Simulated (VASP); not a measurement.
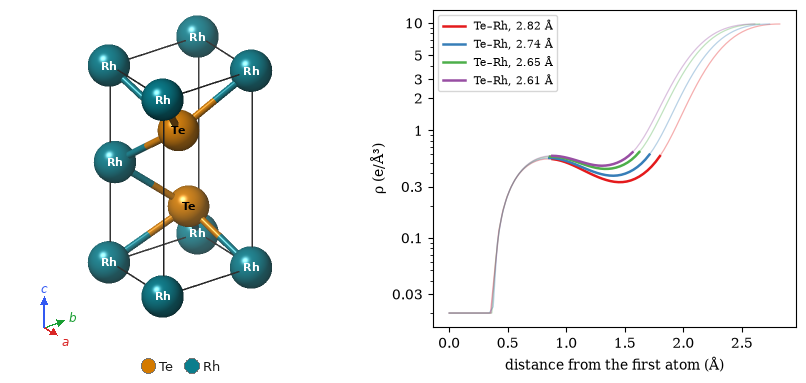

Figure. TeRh. Valence pseudo-density along straight lines between neighbouring atoms. Thin, pale parts lie inside the atomic spheres. The structure is drawn too.

Space group P1; changed on purpose from its base cell (atoms moved at random by about 0.1 A); not relaxed (largest force 0.7 eV/Å); computed pressure about 5 GPa in this cell.

Theory: VASP 6.6.1, VASP Kohn-Sham DFT of a periodic cell, rev-vdW-DF2, spin-orbit coupling, VASP PAW PBE potentials, recommended.

The density is the valence pseudo-density of a PAW calculation; it isn't the true density close to the nuclei.

```
CELL_PARAMETERS angstrom
3.99000 0.00000 0.00000
-1.99500 3.45544 0.00000
0.00000 0.00000 5.66000
ATOMIC_POSITIONS crystal
Te 0.68422 0.35605 0.73510
Te 0.35258 0.67056 0.24588
Rh 0.02362 0.03809 0.50642
Rh 0.98959 0.99091 0.99806
```

### Compare the contacts.

Te–Rh (2.82 Å): ρ at the midpoint is about 0.33 e/Å³.
Te–Rh (2.74 Å): ρ is about 0.38 e/Å³ halfway.
Te–Rh (2.65 Å): ρ is about 0.44 e/Å³ halfway.
Te–Rh (2.61 Å): ρ is about 0.47 e/Å³ halfway.

The rev-vdW-DF2 single point with spin-orbit coupling behind this (4 atoms in its input) took 16 min (wall time) on one MPI rank of AMD EPYC 9R14 (Zen 4). Launch command: `mpirun -np 1 vasp_ncl > vasp.out`. The host was shared with other jobs, which can slow a run.
